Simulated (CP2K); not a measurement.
# PBE/DZVP-MOLOPT-SR-GTH (core potential) run of S2O (Disulfur monoxide)

What is the vertical ionisation energy of S2O (Disulfur monoxide) at PBE/DZVP-MOLOPT-SR-GTH (core potential)? 

The results are computed with CP2K 2026.2.

1 further run of the same task is left out (set aside as unsound or not needed).

**Measured values to compare with.**

NIST CCCBDB quotes, for the gas: dipole moment 1.47 D.

How close the calculation comes is told below.

### 1 Starting point

S2O has 3 atoms, charge 0, and is taken as a singlet. As SMILES, `O=S=S`. Geometry: relaxed at PBE0-D4/def2-TZVP.

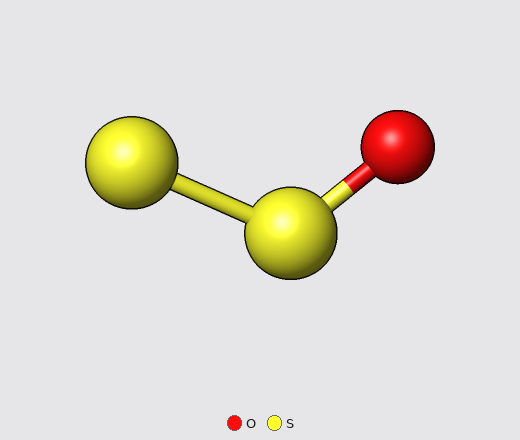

Viewed from a chosen angle; oxygen red, sulfur yellow.

### 2 A single-point energy at PBE/DZVP-MOLOPT-SR-GTH (core potential)

Contents of calc.inp:

```
&GLOBAL
   PROJECT_NAME calc
   RUN_TYPE ENERGY
   PRINT_LEVEL MEDIUM
&END GLOBAL
&FORCE_EVAL
   METHOD Quickstep
   &DFT
      BASIS_SET_FILE_NAME BASIS_MOLOPT
      POTENTIAL_FILE_NAME GTH_POTENTIALS
      &QS
         METHOD GPW
         EPS_DEFAULT 1.0E-10
      &END QS
      &MGRID
         CUTOFF 400
         REL_CUTOFF 50
         NGRIDS 4
      &END MGRID
      &POISSON
         PERIODIC NONE
         POISSON_SOLVER MULTIPOLE
      &END POISSON
      &SCF
         SCF_GUESS ATOMIC
         EPS_SCF 1.0E-06
         MAX_SCF 40
         &OT
            MINIMIZER CG
            PRECONDITIONER FULL_SINGLE_INVERSE
         &END OT
         &OUTER_SCF
            EPS_SCF 1.0E-06
            MAX_SCF 5
         &END OUTER_SCF
      &END SCF
      &XC
         &XC_FUNCTIONAL PBE
         &END XC_FUNCTIONAL
      &END XC
      &PRINT
         &MOMENTS
            PERIODIC F
            REFERENCE COM
            MAX_MOMENT 1
         &END MOMENTS
         &MO_CUBES
            NLUMO 3
            NHOMO -1
            WRITE_CUBE F
         &END MO_CUBES
         &HIRSHFELD OFF
         &END HIRSHFELD
      &END PRINT
   &END DFT
   &SUBSYS
      &CELL
         ABC 8.5 9.2 8.1
         PERIODIC NONE
      &END CELL
      &COORD
         UNIT bohr
         O      0.8534570     2.2752680     0.9319562
         S      0.9998919    -0.3883576     0.2814558
         S     -1.8533300    -1.8869104    -1.2134120
      &END COORD
      &TOPOLOGY
         &CENTER_COORDINATES
         &END CENTER_COORDINATES
      &END TOPOLOGY
      &KIND O
         BASIS_SET DZVP-MOLOPT-SR-GTH-q6
         POTENTIAL GTH-PBE-q6
      &END KIND
      &KIND S
         BASIS_SET DZVP-MOLOPT-SR-GTH-q6
         POTENTIAL GTH-PBE-q6
      &END KIND
   &END SUBSYS
&END FORCE_EVAL
```

Launch:

```console
$ OMP_NUM_THREADS=1 cp2k.psmp calc.inp > calc.out
```

The log of the run:

```text
CP2K| version string:                                       CP2K version 2026.2
[...]
 GLOBAL| Method name                                                        CP2K
[...]
 GLOBAL| Run type                                                         ENERGY
[...]
 DFT| Spin restricted Kohn-Sham (RKS) calculation                            RKS
 DFT| Multiplicity                                                             1
[...]
 DFT| Charge                                                                   0
[...]
 FUNCTIONAL| PBE:
 QS| Method:                                                                 GPW
[...]
 QS| Density cutoff [a.u.]:                                                200.0
[...]
 QS| Relative density cutoff [a.u.]:                                        25.0
[...]
                             - Atoms:                                          3
[...]
                             - Spherical basis functions:                     39
[...]
 Number of electrons:                                                         18
[...]
     1 OT CG       0.80E-01    1.0     0.25452754       -35.2054760854 -3.52E+01
[...]
     4 OT CG       0.69E-01    0.8     0.00000099       -36.3996457123 -3.88E-11
  *** SCF run converged in     4 steps ***
[...]
  Overlap energy of the core charge distribution:               0.00000023318647
  Self energy of the core charge distribution:                -89.88531424023513
  Core Hamiltonian energy:                                     22.81222882522615
  Hartree energy:                                              38.66292607120695
  Exchange-correlation energy:                                 -7.98948660171545
  Total energy:                                               -36.39964571233103
[...]
                     Mulliken Population Analysis
 #  Atom  Element  Kind  Atomic population                           Net charge
       1     O        1          6.278916                             -0.278916
       2     S        2          5.641150                              0.358850
       3     S        2          6.079934                             -0.079934
 # Total charge                             18.000000                  0.000000
[...]
  Dipole moment [Debye]
    X=  0.3167118E+00 Y= -0.1426455E+01 Z= -0.2571631E+00  Total=      1.4836486
[...]
 HOMO - LUMO gap [eV] :    2.189488
 ENERGY| Total FORCE_EVAL ( QS ) energy [hartree]            -36.399645712331029
[...]
```

Wall time 73 s (1 thread of Intel Xeon Platinum 8488C (Sapphire Rapids), shared host); peak memory 0.62 GiB.

### 3 The doublet cation

Contents of molecule.xyz:

```xyz
3

O      0.451630     1.204020     0.493170
S      0.529120    -0.205510     0.148940
S     -0.980740    -0.998510    -0.642110
```

Contents of gas.inp:

```
&GLOBAL
  PROJECT gas
  RUN_TYPE ENERGY
  PRINT_LEVEL MEDIUM
&END
&FORCE_EVAL
  METHOD QUICKSTEP
  &DFT
    BASIS_SET_FILE_NAME BASIS_MOLOPT
    POTENTIAL_FILE_NAME GTH_POTENTIALS
    CHARGE 1
    MULTIPLICITY 2
    UKS T
    &QS
      METHOD GPW
      EPS_DEFAULT 1.0E-10
    &END
    &MGRID
      CUTOFF 400
      REL_CUTOFF 50
      NGRIDS 4
    &END
    &POISSON
      PERIODIC NONE
      POISSON_SOLVER MULTIPOLE
    &END
    &SCF
      SCF_GUESS ATOMIC
      EPS_SCF 1.0E-06
      MAX_SCF 40
      &OT
        MINIMIZER DIIS
        PRECONDITIONER FULL_ALL
      &END
      &OUTER_SCF
        EPS_SCF 1.0E-06
        MAX_SCF 8
      &END
    &END
    &XC
      &XC_FUNCTIONAL PBE
      &END
    &END
    &PRINT
      &MOMENTS
        PERIODIC F
        REFERENCE COM
        MAX_MOMENT 1
      &END
      &MO_CUBES
        NLUMO 5
        NHOMO -1
        WRITE_CUBE F
      &END
      &HIRSHFELD OFF
      &END
    &END
  &END
  &SUBSYS
    &CELL
      ABC 8.5 9.2 8.1
      PERIODIC NONE
    &END
    &TOPOLOGY
      COORD_FILE_NAME molecule.xyz
      COORD_FILE_FORMAT XYZ
      &CENTER_COORDINATES
      &END
    &END
    &KIND O
      BASIS_SET DZVP-MOLOPT-SR-GTH-q6
      POTENTIAL GTH-PBE-q6
    &END
    &KIND S
      BASIS_SET DZVP-MOLOPT-SR-GTH-q6
      POTENTIAL GTH-PBE-q6
    &END
  &END
&END
```

Launch:

```console
$ OMP_NUM_THREADS=1 cp2k.psmp -i gas.inp -o gas.out
```

The log of the run:

```text
CP2K| version string:                                       CP2K version 2026.2
[...]
 GLOBAL| Method name                                                        CP2K
[...]
 GLOBAL| Run type                                                         ENERGY
[...]
 DFT| Spin unrestricted (spin-polarized) Kohn-Sham calculation               UKS
 DFT| Multiplicity                                                             2
[...]
 DFT| Charge                                                                   1
[...]
 FUNCTIONAL| PBE:
 QS| Method:                                                                 GPW
[...]
 QS| Density cutoff [a.u.]:                                                200.0
[...]
 QS| Relative density cutoff [a.u.]:                                        25.0
[...]
                             - Atoms:                                          3
[...]
                             - Spherical basis functions:                     39
[...]
 Number of electrons:                                                          9
[...]
     1 OT DIIS     0.15E+00    1.4     0.13823807       -34.8449675011 -3.48E+01
[...]
    12 OT DIIS     0.15E+00    2.1     0.00000068       -36.0238296483 -3.33E-10
  *** SCF run converged in    12 steps ***
[...]
  Overlap energy of the core charge distribution:               0.00000023318625
  Self energy of the core charge distribution:                -89.88531424023513
  Core Hamiltonian energy:                                     22.37651488299738
  Hartree energy:                                              39.13074418727281
  Exchange-correlation energy:                                 -7.64577471156282
  Total energy:                                               -36.02382964834150
[...]
                     Mulliken Population Analysis
 #  Atom  Element  Kind  Atomic population (alpha,beta) Net charge  Spin moment
       1     O        1         3.085722     3.017245    -0.102967     0.068477
       2     S        2         2.736041     2.627194     0.636765     0.108847
       3     S        2         3.178237     2.355561     0.466202     0.822676
 # Total charge and spin        9.000000     8.000000     1.000000     1.000000
[...]
  Dipole moment [Debye]
    X= -0.6581645E+00 Y= -0.2164951E+01 Z= -0.8276579E+00  Total=      2.4094006
[...]
 HOMO - LUMO gap [eV] :    0.680970
 ENERGY| Total FORCE_EVAL ( QS ) energy [hartree]            -36.023829648341504
[...]
```

Wall time 81 s (1 thread of Intel Xeon Platinum 8488C (Sapphire Rapids), shared host); peak memory 0.77 GiB.

### 4 Summary of results

At PBE/DZVP-MOLOPT-SR-GTH (core potential):

```
                                          quantity         value
                         singlet S2O: total energy  -36.39965 Eh
                        singlet S2O: dipole moment        1.48 D
                          singlet S2O: HOMO energy      -6.56 eV
                          singlet S2O: LUMO energy      -4.37 eV
                        singlet S2O: HOMO–LUMO gap       2.19 eV
                      doublet cation: total energy  -36.02383 Eh
doublet cation: HOMO energy (highest over α and β)     -14.50 eV
 doublet cation: LUMO energy (lowest over α and β)     -13.82 eV
                              doublet cation: ⟨S²⟩         0.758
vertical ionisation energy (to the doublet cation)     10.226 eV
```

In words: Removing an electron at fixed nuclei costs 10.23 eV (987 kJ/mol). The negative HOMO energy of the first species, 6.56 eV, lies 3.67 eV below that difference. At PBE/DZVP-MOLOPT-SR-GTH: Experiment gives 1.47 D for the dipole moment (NIST CCCBDB), so the computed value is 0.01 D (0.9 %) too high.
